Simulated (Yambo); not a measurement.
System: zincblende GaAs, space group F-43m, 2 atoms in the primitive cell, cell squeezed; cubic a = 5.418 Å. Starting point: PBEsol, PseudoDojo 0.4.1 SR PBEsol standard, no spin polarisation, no spin-orbit coupling, 4×4×4 k mesh, 1143 eV cutoff, fixed occupations (Yambo). Many-body step: G0W0 with frequency dependence of W plasmon pole, bands in the response 114, bands in the self-energy 114, cutoff of the response matrix 6 Ry and cutoff of exchange and Vxc 84 Ry.

In PBEsol the smallest gap over these k points is 1.09 eV, with direct gaps of 1.43 eV at Γ and 4.27 eV at X.

**What does G0W0 give?**

Over the k points that were corrected, the smallest gap goes from 1.09 eV in PBEsol (Γ to X) to 2.09 eV in G0W0 (Γ to X), a change of +1.00 eV (+92 %). Counted from the valence top, the lowest empty level moves by +0.87 eV at Γ and +1.00 eV at X: a spread of 0.13 eV on a mean of 0.93 eV, so one scissor shift describes this level well. Only two empty levels a point were corrected, so a higher one could drop under them. The top filled level also moves against the valence top, by −0.31 eV at X. The quasiparticle weight (renormalisation factor) lies between 0.79 and 0.82 for the top filled and first empty levels.

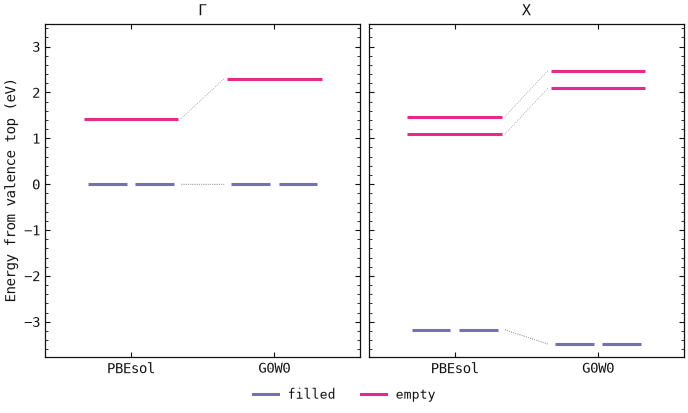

Levels at Γ and X in PBEsol and in G0W0, each set counted from its own valence top. Only the states that were corrected are drawn, so degenerate partners can be missing.

```
k point  PBEsol direct gap (eV)  G0W0 direct gap (eV)
      Γ                    1.43                  2.30
      X                    4.27                  5.58
```

The k mesh is coarse (spacing up to 0.50 Å⁻¹), so the values aren't converged. The potentials hold a filled d shell without the s and p states of that shell, which can shift GW gaps by tenths of an eV, either way. Spin-orbit coupling is left out, which matters for As. Bands, cutoffs and mesh are finite, so these values aren't at the basis limit.

Time and hardware: the Yambo run behind this (2 atoms in its input) needed 2.8 min of wall time on one thread of Arm Neoverse V2. The host was shared with other jobs, which can slow a run. The ground-state run before it isn't counted.
